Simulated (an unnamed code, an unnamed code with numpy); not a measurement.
# BAs: the band gap under zero-point and thermal motion, part 4 of 4

Aim: by how much do lattice vibrations shift the gap of BAs at 0 K and on heating?

unnamed code; DFT LDA, scalar-relativistic, plane waves, PAW.

So far, highest frequency (cm⁻¹): step 9 (phonons, k-mesh 10×10×10, q mesh 2×2×2) 718; step 14 (k-mesh 12×12×12, q mesh 3×3×3) 714.

### 17. Another volume, V/V0 0.985

A slightly different volume, for the modes' and the gap's change with it.

This step: DFT LDA, scalar-relativistic, plane waves, PAW (unnamed code).

System of this step: BAs. Symmetry: F-43m, No. 216, cubic system. Conventional cell: a = 4.753 Å, b = 4.753 Å, c = 4.753 Å, α = 90.00°, β = 90.00°, γ = 90.00°. Nearest to B lie 4 As at 2.06 Å. Nearest to As lie 4 B at 2.06 Å. Farther neighbours are not listed.

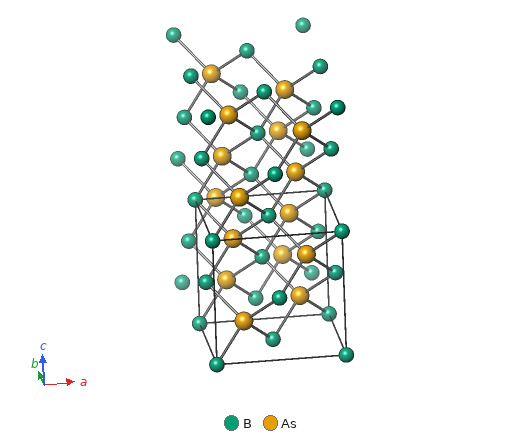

The cell of this step (boron teal, arsenic orange). Bonds to atoms that aren't drawn are left out. 1×2×2 conventional cells are drawn. Some periodic images of atoms are drawn too.

The input, input.yaml:

```yaml
crystal:
  lattice:
    - [0.0, 2.3764972849, 2.3764972849]
    - [2.3764972849, 0.0, 2.3764972849]
    - [2.3764972849, 2.3764972849, 0.0]
  atoms:
    - { symbol: B, position: [0.0, 0.0, 0.0] }
    - { symbol: As, position: [0.75, 0.75, 0.75] }
kpoints:
  mp_grid: { grid: [12, 12, 12] }
hamiltonian:
  xc: lda
scf:
  occupations: { method: fixed }
output:
  forces: true
  stress: true
  eigenvalues: true
```

Command:

```console
$ dft run input.yaml --threads 8 --pin off --max-ram 16384MiB --backend cpu --events-out ev --progress --plain --runs-dir out
```

Numbers of over 12 decimals in the logs are rounded to 6 here.

What it wrote:

```text
[...]
Crystal: 2 atoms, lattice volume = 26.844 Å³
Basis set: ecut = 420 eV, 531 PW (Γ)
Bands: 13, of which v1, the nominal top of the filled ones, is band 9 counted from 1 (8 counted from 0)
Symmetry: 24 space group operations
[...]
k-points: 72 of 1728 (time reversal used)
[...]
SCF iter   1: F=—  HF=-4923.531774 eV  |F-HF|=—  |Δ(HF+E_count)|=         —  Δρ=7.21e-3  dr2=1.40e-2  ethr=1.77e-3  ⟨swp⟩=4.4  Hψ=4689  notcnv=0  defer=99
[...]
SCF iter   6: F=-4923.526963 eV  HF=-4923.526963 eV  |F-HF|=4.15e-10  |Δ(HF+E_count)|=   1.66e-8  Δρ=5.76e-6  dr2=3.09e-9  ethr=5.56e-10  ⟨swp⟩=5.6  Hψ=4064  notcnv=0
SCF 1 converged in 6 iterations: F = -4923.526963 eV  dr2 = 3.09e-9
[...]
SCF converged after 6 iterations
Free energy (F): -4923.526963 eV
[...]
Internal energy: -4923.526963 eV  (E = F + TS)
E sigma→0 (E₀):  -4923.526963 eV
Fermi energy:    11.082227 eV
[...]
--- Stress (GPa, compression-positive) ---
       -1.885295       0.000000      -0.000000
       -0.000000      -1.885295       0.000000
       -0.000000       0.000000      -1.885295
  P = ⅓ Tr σ = -1.8853 GPa (-18.853 kbar)
--- Band table (eV; the first three rows and the last of 72) ---
  k-point 0: bands = [... 5 lower, -4.4467, 11.0822, 11.0822, 11.0822, 14.3549, 14.3549, 14.3549, 15.9224]
  k-point 1: bands = [... 5 lower, -4.3314, 10.0420, 10.8602, 10.8602, 14.5129, 14.6465, 14.6465, 16.5287]
  k-point 2: bands = [... 5 lower, -3.9892, 8.1110, 10.3916, 10.3916, 14.4139, 15.2513, 15.2513, 17.8136]
  k-point 71: bands = [... 5 lower, -0.0864, 3.0904, 5.4937, 5.7941, 16.2872, 17.0203, 17.8242, 18.2272]
```

It took 0.93 s on 8 threads of Intel Xeon at 2.70GHz, shared host; peak memory 0.36 GiB; 3.5 s of CPU time.

Numbers from this step:

| Property | Result |
| --- | --- |
| free energy | -4923.5270 eV |
| pressure | -1.885 GPa |
| energy per atom | -2461.7635 eV |
| volume per atom | 13.42 Å³ |
| gap on the ground-state mesh | 1.122 eV |
| direct gap on the ground-state mesh | 3.273 eV |

The run ends at a pressure of -1.89 GPa.

### 18. Band edges at this volume, V/V0 0.985

input.yaml, the sections that differ from step 17:

```yaml
scf:
  occupations: { method: gaussian, width: 0.01 }
  n_extra_bands: 8
output:
  eigenvalues: true
  eigenstates: { kpoints: [[0.0, 0.0, 0.0], [0.0, 0.400289041, 0.400289041]] }
checkpoint:
  read: start.run
  write: ck
  compress: false
  write_wavefunctions: false
  write_every: 100000
# crystal, kpoints, hamiltonian: as in step 17
```

What it wrote:

```text
[...]
Crystal: 2 atoms, lattice volume = 26.844 Å³
Basis set: ecut = 420 eV, 531 PW (Γ)
Bands: 17, of which v1, the nominal top of the filled ones, is band 9 counted from 1 (8 counted from 0)
Symmetry: 24 space group operations
[...]
k-points: 72 of 1728 (time reversal used)
[...]
SCF iter   2: F=-4923.526963 eV  HF=-4923.526963 eV  |F-HF|=2.18e-10  |Δ(HF+E_count)|=   1.18e-8  Δρ=2.91e-6  dr2=8.10e-10  ethr=1.69e-11  ⟨swp⟩=3.6  Hψ=3315  notcnv=0
SCF 1 converged in 2 iterations: F = -4923.526963 eV  dr2 = 8.10e-10
[...]
SCF converged after 2 iterations
Free energy (F): -4923.526963 eV
[...]
Internal energy: -4923.526963 eV  (E = F + TS)
E sigma→0 (E₀):  -4923.526963 eV
Fermi energy:    11.643381 eV
[...]
--- Band table (eV; the first three rows and the last of 72) ---
  k-point 0: bands = [... 5 lower, -4.4467, 11.0822, 11.0822, 11.0822, 14.3549, 14.3549, 14.3549, 15.9224, ... 4 higher]
  k-point 1: bands = [... 5 lower, -4.3314, 10.0420, 10.8601, 10.8601, 14.5129, 14.6465, 14.6465, 16.5287, ... 4 higher]
  k-point 2: bands = [... 5 lower, -3.9892, 8.1110, 10.3916, 10.3916, 14.4139, 15.2513, 15.2513, 17.8135, ... 4 higher]
  k-point 71: bands = [... 5 lower, -0.0865, 3.0904, 5.4937, 5.7941, 16.2872, 17.0203, 17.8242, 18.2271, ... 4 higher]
```

Wall time 1.2 s (8 threads); peak memory 0.38 GiB.

From the run's Fermi level; bands 1 to 9 are filled. Levels at the listed points:

```tsv
k1	k2	k3	band 7 (eV)	band 8 (eV)	band 9 (eV)	band 10 (eV)	band 11 (eV)	band 12 (eV)
0	0	0	-0.5612	-0.5612	-0.5612	2.712	2.712	2.712
0	0.4003	0.4003	-7.869	-4.466	-4.466	0.5552	1.628	9.876
```

### 19. Phonons, k-mesh 12×12×12, q mesh 3×3×3 (run 2)

input.yaml, the sections that differ from step 18:

```yaml
scf:
  occupations: { method: fixed }
output:
  eigenvalues: true
phonons:
  method: dfpt
  qmesh: [3, 3, 3]
  temperatures: { t_max: 1000, t_step: 50 }
  qpath:
    path:
      - [[0.0, 0.0, 0.0], [-0.5, -0.5, 0.0], [-0.375, -0.375, 0.25]]
      - [[-0.375, 0.0, 0.375], [0.0, 0.0, 0.0], [0.0, 0.0, 0.5], [-0.5, -0.25, 0.25], [-0.5, -0.5, 0.0]]
    npoints: 10
# crystal, kpoints, hamiltonian: as in step 18
# checkpoint: removed
```

What it wrote:

```text
[...]
Crystal: 2 atoms, lattice volume = 26.844 Å³
Basis set: ecut = 420 eV, 531 PW (Γ), exchange–correlation on 48×48×48 points (8 copies of the dense FFT grid, shifted against one another)
Bands: 13, of which v1, the nominal top of the filled ones, is band 9 counted from 1 (8 counted from 0)
Symmetry: 24 space group operations
k-points: 72 of 1728 (time reversal used)
[...]
optical modes at Γ + LO–TO along q̂ = [0.0000, 1.0000, 0.0000]:
      ω (cm⁻¹)  modes    IR ((D/Å)²/amu)
        690.66      2             1.2288
        694.30      1             0.6144
  optical modes at Γ + LO–TO along q̂ = [0.0000, 0.0000, 1.0000]:
      ω (cm⁻¹)  modes    IR ((D/Å)²/amu)
        690.66      2             1.2288
        694.30      1             0.6144
--- Phonons (arbitrary-q DFPT): 4 irreducible q on the 3×3×3 mesh ---
[...]
interpolated dispersion: 63 rows × 6 modes
[...]
[key lines of the parts left out:]
SCF converged after 8 iterations
Free energy (F): -4923.526963 eV
Fermi energy:    11.082216 eV
```

Run time: 51 s. Hardware: 8 threads; peak memory 1.2 GiB; 4.9 min of CPU time.

LO-TO term included. The phonon branches at the labelled points (cm⁻¹):

```tsv
point	branch 1	branch 2	branch 3	branch 4	branch 5	branch 6
Γ	0	0	0	691	691	694
X	190	190	315	616	616	726
U	187	243	287	621	630	712
jump to K	187	243	287	621	630	712
Γ	0	0	0	691	691	694
L	139	139	306	662	662	699
W	213	250	270	616	634	706
X	190	190	315	616	616	726
```

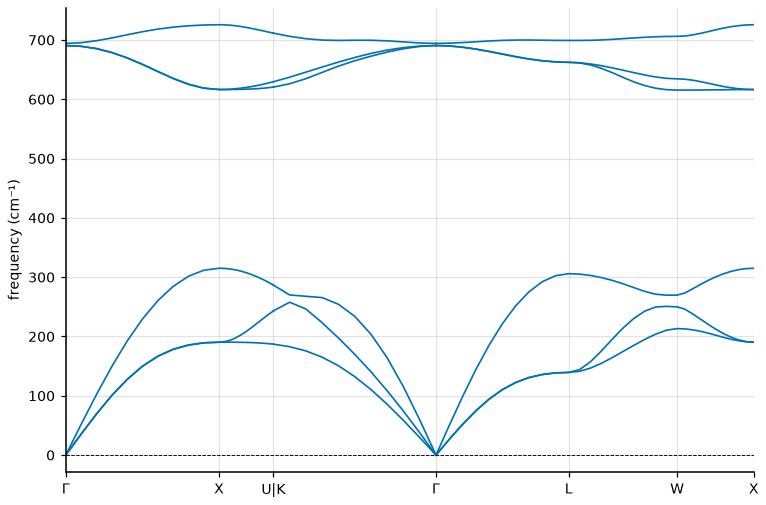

Phonon branches along the path.

For the highest frequency, step 14 gave 714 cm⁻¹; this run, with V/V0 0.985, gives 726 cm⁻¹.

### 20. Another volume, V/V0 1.015

A slightly different volume, for the modes' and the gap's change with it.

The cell differs from the one that the last finished run ended in (a 3.361 → 3.395 Å, b 3.361 → 3.395 Å, c 3.361 → 3.395 Å).

input.yaml, the sections that differ from step 19:

```yaml
crystal:
  lattice:
    - [0.0, 2.4003832802, 2.4003832802]
    - [2.4003832802, 0.0, 2.4003832802]
    - [2.4003832802, 2.4003832802, 0.0]
  atoms:
    - { symbol: B, position: [0.0, 0.0, 0.0] }
    - { symbol: As, position: [0.75, 0.75, 0.75] }
output:
  forces: true
  stress: true
  eigenvalues: true
# kpoints, hamiltonian, scf: as in step 19
# phonons: removed
```

What it wrote:

```text
[...]
Crystal: 2 atoms, lattice volume = 27.661 Å³
Basis set: ecut = 420 eV, 537 PW (Γ)
Bands: 13, of which v1, the nominal top of the filled ones, is band 9 counted from 1 (8 counted from 0)
Symmetry: 24 space group operations
[...]
k-points: 72 of 1728 (time reversal used)
[...]
--- Band table (eV; the first three rows and the last of 72) ---
  k-point 0: bands = [... 5 lower, -4.6523, 10.6053, 10.6053, 10.6053, 13.8398, 13.8398, 13.8398, 15.0636]
  k-point 1: bands = [... 5 lower, -4.5401, 9.5769, 10.3910, 10.3910, 13.9480, 14.1218, 14.1218, 15.7228]
  k-point 2: bands = [... 5 lower, -4.2075, 7.6823, 9.9368, 9.9368, 13.7977, 14.7106, 14.7106, 17.0694]
  k-point 71: bands = [... 5 lower, -0.4616, 2.7484, 5.1985, 5.4920, 15.7995, 16.3771, 17.2784, 17.5601]
[key lines of the parts left out:]
SCF converged after 6 iterations
Free energy (F): -4923.507051 eV
Fermi energy:    10.605318 eV
P = ⅓ Tr σ = -5.8127 GPa (-58.127 kbar)
```

It took 0.8 s on 8 threads; peak memory 0.37 GiB.

This step gave:

```yaml
free_energy: -4923.5071 eV
pressure: -5.813 GPa
energy_per_atom: -2461.7535 eV
volume_per_atom: 13.83 Å³
gap_on_the_ground_state_mesh: 1.149 eV
direct_gap_on_the_ground_state_mesh: 3.234 eV
```

For the gap on the ground-state mesh, step 17 gave 1.12 eV; this run, with V/V0 1.015, gives 1.15 eV.

### 21. Band edges at this volume, V/V0 1.015

input.yaml, the sections that differ from step 20:

```yaml
scf:
  occupations: { method: gaussian, width: 0.01 }
  n_extra_bands: 8
output:
  eigenvalues: true
  eigenstates: { kpoints: [[0.0, 0.0, 0.0], [0.0, 0.400289041, 0.400289041]] }
checkpoint:
  read: start.run
  write: ck
  compress: false
  write_wavefunctions: false
  write_every: 100000
# crystal, kpoints, hamiltonian: as in step 20
```

What it wrote:

```text
[...]
Crystal: 2 atoms, lattice volume = 27.661 Å³
Basis set: ecut = 420 eV, 537 PW (Γ)
Bands: 17, of which v1, the nominal top of the filled ones, is band 9 counted from 1 (8 counted from 0)
Symmetry: 24 space group operations
[...]
k-points: 72 of 1728 (time reversal used)
[...]
--- Band table (eV; the first three rows and the last of 72) ---
  k-point 0: bands = [... 5 lower, -4.6523, 10.6053, 10.6053, 10.6053, 13.8398, 13.8398, 13.8398, 15.0636, ... 4 higher]
  k-point 1: bands = [... 5 lower, -4.5401, 9.5769, 10.3910, 10.3910, 13.9480, 14.1218, 14.1218, 15.7228, ... 4 higher]
  k-point 2: bands = [... 5 lower, -4.2076, 7.6823, 9.9368, 9.9368, 13.7977, 14.7106, 14.7106, 17.0694, ... 4 higher]
  k-point 71: bands = [... 5 lower, -0.4616, 2.7484, 5.1985, 5.4919, 15.7995, 16.3771, 17.2784, 17.5601, ... 4 higher]
[key lines of the parts left out:]
SCF converged after 6 iterations
Free energy (F): -4923.507051 eV
Fermi energy:    11.179831 eV
```

The job ended after 1.1 s (8 threads; peak memory 0.39 GiB; 4.6 s of CPU time).

From the run's Fermi level; bands 1 to 9 are filled. Levels at the listed points:

```tsv
k1	k2	k3	band 7 (eV)	band 8 (eV)	band 9 (eV)	band 10 (eV)	band 11 (eV)	band 12 (eV)
0	0	0	-0.5745	-0.5745	-0.5745	2.66	2.66	2.66
0	0.4003	0.4003	-7.774	-4.361	-4.361	0.5678	1.633	9.612
```

### 22. Phonons, k-mesh 12×12×12, q mesh 3×3×3 (run 3)

input.yaml, the sections that differ from step 21:

```yaml
scf:
  occupations: { method: fixed }
output:
  eigenvalues: true
phonons:
  method: dfpt
  qmesh: [3, 3, 3]
  temperatures: { t_max: 1000, t_step: 50 }
  qpath:
    path:
      - [[0.0, 0.0, 0.0], [-0.5, -0.5, 0.0], [-0.375, -0.375, 0.25]]
      - [[-0.375, 0.0, 0.375], [0.0, 0.0, 0.0], [0.0, 0.0, 0.5], [-0.5, -0.25, 0.25], [-0.5, -0.5, 0.0]]
    npoints: 10
# crystal, kpoints, hamiltonian: as in step 21
# checkpoint: removed
```

What it wrote:

```text
[...]
Crystal: 2 atoms, lattice volume = 27.661 Å³
Basis set: ecut = 420 eV, 537 PW (Γ), exchange–correlation on 48×48×48 points (8 copies of the dense FFT grid, shifted against one another)
Bands: 13, of which v1, the nominal top of the filled ones, is band 9 counted from 1 (8 counted from 0)
Symmetry: 24 space group operations
k-points: 72 of 1728 (time reversal used)
[...]
optical modes at Γ + LO–TO along q̂ = [0.0000, 1.0000, 0.0000]:
      ω (cm⁻¹)  modes    IR ((D/Å)²/amu)
        669.90      2             0.8417
        672.36      1             0.4209
  optical modes at Γ + LO–TO along q̂ = [0.0000, 0.0000, 1.0000]:
      ω (cm⁻¹)  modes    IR ((D/Å)²/amu)
        669.90      2             0.8417
        672.36      1             0.4209
--- Phonons (arbitrary-q DFPT): 4 irreducible q on the 3×3×3 mesh ---
[...]
interpolated dispersion: 63 rows × 6 modes
[...]
[key lines of the parts left out:]
SCF converged after 8 iterations
Free energy (F): -4923.507052 eV
Fermi energy:    10.605307 eV
```

Run time: 49 s. Hardware: 8 threads; peak memory 1.2 GiB.

### 23. Thermal expansion and the gap

Mode Grüneisen parameters and the bulk modulus give the expansion, and the volume potential turns it into a shift of the gap.

This step: DFT LDA, scalar-relativistic, plane waves, PAW (unnamed code with numpy post-processing).

This step gave:

* bulk modulus: 130.9 GPa
* mean Grüneisen: 0.924
* volume deformation potential of the gap: 0.866 eV

Modes matched by rank; isotropic. Lattice part, by row:

```tsv
T (K)	dV/V from the static cell (%)	volume expansion (1e-6/K)	gap shift (meV)
0	0.8	-	6.9
100	0.81	3.12	7
200	0.867	8.45	7.5
300	0.976	13	8.5
400	1.122	15.9	9.7
600	1.471	18.6	12.7
800	1.857	19.8	16.1
```

### 24. What came out

| Quantity | Value |
| --- | --- |
| zero-point shift from zone-centre modes alone | -52 meV |
| gap shift at 0 K, 2×2×2 cells (16 atoms) | -79 meV ± 3 |
| gap shift at 0 K, 3×3×3 cells (54 atoms) | -92 meV ± 3 |
| gap shift at 300 K, 3×3×3 cells (54 atoms) | -103 meV ± 5 |
| gap shift at 600 K, 3×3×3 cells (54 atoms) | -147 meV ± 8 |
| shift by zero-point expansion | 7 meV |
| further shift by expansion from 0 to 300 K | 2 meV |

In words: Zero-point motion shifts the gap of BAs by about -92 meV in a supercell of 54 atoms. From 0 to 600 K the vibrations narrow the gap by 55 meV at fixed cell. The zero-point shift moves from -79 to -92 meV between the smallest and the largest supercell, so size matters more than the noise. The method is adiabatic and samples the harmonic distribution with a few configurations. The expansion comes from force constants on a 3×3×3 mesh. Among zone-centre modes the one at 680 cm⁻¹ moves the gap most. Zone-centre modes alone weigh one wavevector as if it stood for the whole zone. Spin–orbit coupling is left out, which can shift and split bands of the heavier elements. The cell is held at the given size, where this functional leaves a pressure of -3.9 GPa; gaps, masses and elastic constants belong to that cell.

Computed beside measured:

| quantity | measured | LDA | LDA, the unnamed code with numpy |
| --- | --- | --- | --- |
| band gap (least gap) (eV) | 1.82 | 1.13 (-0.69 eV) | - |
| bulk modulus (GPa) | 148 | - | 131 (-11.6 %) |

Measured values from arxiv:1911.11281 (2019).

**Verdict.** The band gap is off by -0.69 eV: a clear miss. Local and semilocal functionals usually give gaps below the measured ones. An optical gap can lie under the band gap by the exciton's binding. Zero-point and thermal motion shift the measured gap. The bulk modulus is off by -11.6 %: fair agreement. The grades are ours: good and fair within 5 and 12 % for the bulk modulus. Zero-point motion and thermal motion are not in the computed bulk modulus. No cell relaxation is part of this session.

[Launcher and loader lines and one remark on files are left out of these logs.]

[Logs are printed without paths, hosts, clocks, repeated set-up lines and the standing remarks that a program may print on its own settings, such as how far it seeks lower states.]

[Hosts, paths, dates, database ids (printed as entryN), source tags and the programs' standing remarks are cut or masked in the printed files.]
